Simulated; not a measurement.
# Optical response of AgBr

AgBr (space group Fm3̄m, No. 225); a = 5.740 Å. The program computed the response with LDA, from independent transitions between the bands, on a mesh of 9 × 9 × 9 k-points, with Gaussian lines of 0.17 eV full width.

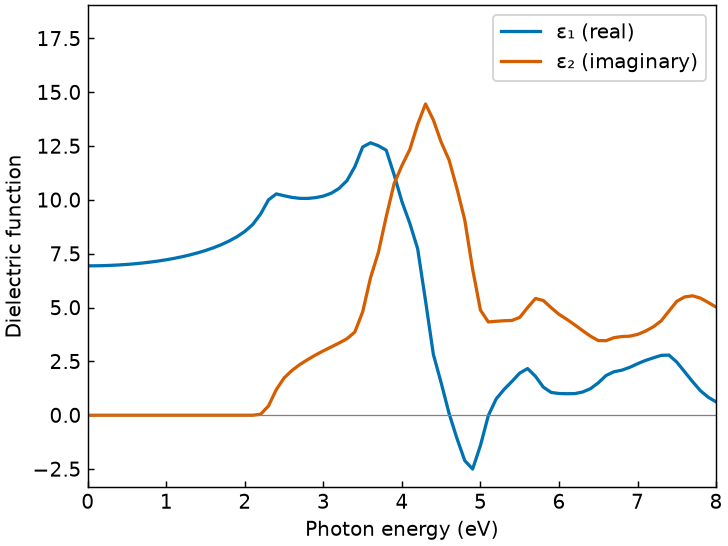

The curve of ε₁ starts from ε∞ = 6.94, which gives a refractive index of 2.63 for light well below the gap. ε₂ is largest at 4.3 eV, where it reaches 14.5, with a further clear peak at 5.7 eV. ε₁ dips below zero between 4.6 and 5.1 eV. The smallest vertical gap on the mesh is 2.31 eV.

Small bumps, above all near the onset, can be left over from the k-mesh. Excitons are missing, so measured absorption is stronger near its onset. Local fields are left out too. The smallest gap of all, 0.45 eV on the mesh, is indirect; the weak absorption that sets in there needs phonons and is missing here. LDA as a rule gives too small gaps, so direct absorption probably starts at a higher energy in the real crystal.

Measured cost: 19 s on 2 threads of Arm Neoverse V2, shared host (SCF and optical response, LDA, AgBr, 2 atoms, k-mesh 7×7×7, cutoff 420 eV, dense mesh 9×9×9).
